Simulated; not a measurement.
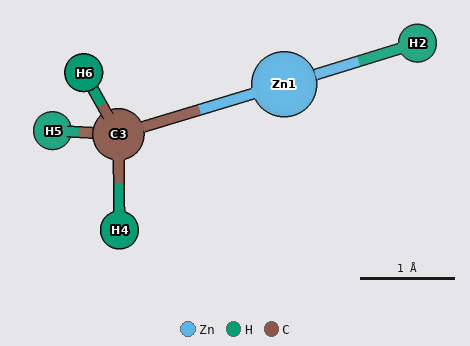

The starting structure (ball-and-stick view, seen at a tilt; atoms are numbered from 1 in the order of the input). Sticks mark near contacts.

## CH₄Zn: geometry relaxation

The run: geometry relaxation of CH₄Zn. Method and program: RKS PBE0-D4/def2-TZVP.

Figures and captions count atoms from 1; the log counts them from 0 in places.

Input:
```yaml
crystal:
  periodic: [false, false, false]
  atoms:
    - {symbol: Zn, position_ang: [-0.189005, -0.525432, -0.049373]}
    - {symbol: H, position_ang: [-0.723663, -0.877458, -1.466560]}
    - {symbol: C, position_ang: [0.472569, -0.104144, 1.720336]}
    - {symbol: H, position_ang: [-0.193781, 0.599155, 2.225439]}
    - {symbol: H, position_ang: [1.464800, 0.349857, 1.664112]}
    - {symbol: H, position_ang: [0.544928, -1.004922, 2.334346]}
basis:
  gaussian: {orbitals: def2-TZVP}
hamiltonian: {xc: pbe0, dispersion: d4}
relax: {f_tol: 0.005, max_steps: 200}
```

Hardware: 8 threads of Intel Xeon, 31 GiB of memory available, shared host.

Run as:
```bash
dft run in.yaml --threads 8 --pin off --events-out ev --progress --plain --max-ram 19148MiB
```

What the program printed:
```
Functional definition: PBE0
  name "PBE0"
  cite "Adamo & Barone, J. Chem. Phys. 110, 6158 (1999) doi:10.1063/1.478522"
  cite "Perdew, Burke & Ernzerhof, Phys. Rev. Lett. 77, 3865 (1996) doi:10.1103/PhysRevLett.77.3865"
  parent pbe
  parameter a = 0.25
  parameter kappa = 0.804
  parameter beta = 0.06672455060314922
  exchange = (1 - a)*pbe_x(kappa = kappa, mu = beta*pi^2/3) + a*exact_x
  correlation = pbe_c(beta = beta)
897 factors; their error is unknown
mean field evaluation 1: about -49506.5262 eV, gradient 6.2e1 eV
mean field evaluation 2: about -49498.9782 eV, gradient 9.5e1 eV
mean field evaluation 4: about -49513.6388 eV, gradient 5.9e0 eV
mean field evaluation 8: about -49513.7760 eV, gradient 5.5e-2 eV
mean field -49513.77597206 eV, -1819.5977053305 hartree, gradient 5.6e-5 eV, S^2 0.000000; 0 other end points of the search recorded, 0 dependent functions left out
the calculation of the forces begins
reference -49513.77600273 eV, -1819.5977064574 hartree; 20, 20 occupied and 83, 83 virtual orbitals, 897 factors
relax step   1: F+E_penalty+E_count = -49513.83116633 eV  Δ(F+E_penalty+E_count) = +0.000e0 eV  max|allowed force component| = 1.950e-1 eV/Å  Δτ_max = 0.0000 Å  (23 SCF iters, accepted)
these checks for a lower state are left out or cut short: starts, cluster_reference, orbital_swaps, neighbouring_geometries, increment
897 factors; their error is unknown
mean field evaluation 16: about -49513.6998 eV, gradient 3.3e-4 eV
mean field -49513.77711309 eV, -1819.5977472625 hartree, gradient 2.6e-5 eV, S^2 0.000000; 0 other end points of the search recorded, 0 dependent functions left out
the calculation of the forces begins
reference -49513.77714378 eV, -1819.5977483904 hartree; 20, 20 occupied and 83, 83 virtual orbitals, 897 factors
relax step   2: F+E_penalty+E_count = -49513.83231896 eV  Δ(F+E_penalty+E_count) = -1.153e-3 eV  max|allowed force component| = 6.697e-2 eV/Å  Δτ_max = 0.0070 Å  (28 SCF iters, accepted)
these checks for a lower state are left out or cut short: starts, cluster_reference, orbital_swaps, neighbouring_geometries, increment
897 factors; their error is unknown
mean field -49513.77723264 eV, -1819.5977516560 hartree, gradient 2.6e-5 eV, S^2 0.000000; 0 other end points of the search recorded, 0 dependent functions left out
the calculation of the forces begins
reference -49513.77726335 eV, -1819.5977527843 hartree; 20, 20 occupied and 83, 83 virtual orbitals, 897 factors
relax step   3: F+E_penalty+E_count = -49513.83244284 eV  Δ(F+E_penalty+E_count) = -1.239e-4 eV  max|allowed force component| = 3.001e-3 eV/Å  Δτ_max = 0.0027 Å  (29 SCF iters, accepted)
897 factors; their error is unknown
mean field evaluation 32: about -49498.9862 eV, gradient 9.5e1 eV
```

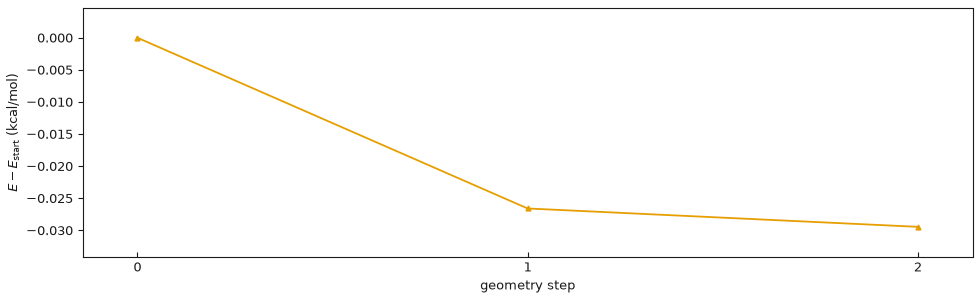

Progress of the relaxation, step by step (the first geometry is step 0 here and step 1 in the log). Zn1 moves most after the best rigid fit: 0.010 Å. Largest moves by element: Zn 0.010 Å, H 0.004 Å, C 0.003 Å. Among the contacts that change: Zn1–H2 1.555 → 1.544 Å, Zn1–C3 1.936 → 1.941 Å. The energy falls by 0.03 kcal/mol in 2 geometry steps. Largest force component: 0.2 eV/Å at the start, 0.003 eV/Å at the end. (Atoms are counted from 1 in the order of the input.)

```
mean field -49513.77723264 eV, -1819.5977516560 hartree, gradient 2.8e-5 eV, S^2 0.000000; 1 other end points of the search recorded, 0 dependent functions left out
the calculation of the forces begins
reference -49513.77726335 eV, -1819.5977527843 hartree; 20, 20 occupied and 83, 83 virtual orbitals, 897 factors
Total energy: -49513.83247355 eV, -1819.5997817217 hartree
Atom 0 at    -0.192920    -0.532239    -0.054950 Å, force    -0.000529    -0.000947    -0.000706 eV/Å
Atom 1 at    -0.721952    -0.873619    -1.465127 Å, force    -0.000187     0.000316    -0.001022 eV/Å
Atom 2 at     0.471750    -0.104178     1.717792 Å, force     0.000658    -0.000472     0.003001 eV/Å
Atom 3 at    -0.192067     0.599209     2.227373 Å, force    -0.000623     0.000615    -0.000222 eV/Å
Atom 4 at     1.464755     0.350090     1.666425 Å, force     0.000758     0.000506    -0.000686 eV/Å
Atom 5 at     0.546281    -1.002206     2.336786 Å, force    -0.000076    -0.000018    -0.000364 eV/Å
Dipole moment:     0.035033     0.022710     0.093260 e Å
```

Trajectory as extended XYZ (Å, eV, eV/Å), 3 frames, from step=1 to step=3:
```
6
Properties=species:S:1:pos:R:3:forces:R:3 step=1 energy=-49513.83117
Zn   -0.1890   -0.5254   -0.0494   -0.0827  -0.0759  -0.1950
H    -0.7237   -0.8775   -1.4666    0.0484   0.0415   0.1176
C     0.4726   -0.1041    1.7203    0.0045   0.0203  -0.0040
H    -0.1938    0.5992    2.2254    0.0061   0.0079   0.0300
H     1.4648    0.3499    1.6641    0.0157   0.0065   0.0292
H     0.5449   -1.0049    2.3343    0.0079  -0.0003   0.0222
6
Properties=species:S:1:pos:R:3:forces:R:3 step=2 energy=-49513.83232
Zn   -0.1918   -0.5308   -0.0529   -0.0262  -0.0197  -0.0670
H    -0.7224   -0.8747   -1.4656    0.0149   0.0114   0.0376
C     0.4720   -0.1039    1.7183    0.0026   0.0073   0.0024
H    -0.1923    0.5993    2.2270   -0.0020   0.0039   0.0090
H     1.4648    0.3502    1.6663    0.0073   0.0021   0.0054
H     0.5456   -1.0030    2.3352    0.0034  -0.0051   0.0125
6
Properties=species:S:1:pos:R:3:forces:R:3 step=3 energy=-49513.83244
Zn   -0.1929   -0.5322   -0.0549   -0.0005  -0.0009  -0.0007
H    -0.7220   -0.8736   -1.4651   -0.0002   0.0003  -0.0010
C     0.4718   -0.1042    1.7178    0.0007  -0.0005   0.0030
H    -0.1921    0.5992    2.2274   -0.0006   0.0006  -0.0002
H     1.4648    0.3501    1.6664    0.0008   0.0005  -0.0007
H     0.5463   -1.0022    2.3368   -0.0001   0.0000  -0.0004
```

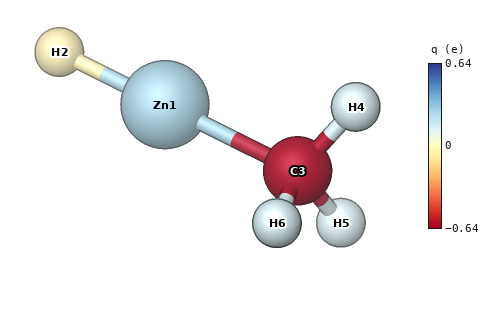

Mulliken charges, as the colour of each atom (ball-and-stick view, seen at a tilt; atoms are numbered from 1 in the order of the input; Mulliken charges depend strongly on the basis). By element: Zn +0.27, H −0.07 to +0.13 and C −0.61 e.

Key numbers:

| quantity | value |
| --- | --- |
| outcome | converged |
| total energy | −49513.8325 eV |
| mean-field energy | −49513.7773 eV |
| dispersion energy | −0.0552 eV |
| SCF solution under orbital rotations | stable |
| largest force (length of the vector) at the end | 0.003 eV/Å |
| dipole moment | 0.49 D |
| wall time | 1.2 s (CPU time 6.9 s) |
| peak memory | 0.5 GiB |
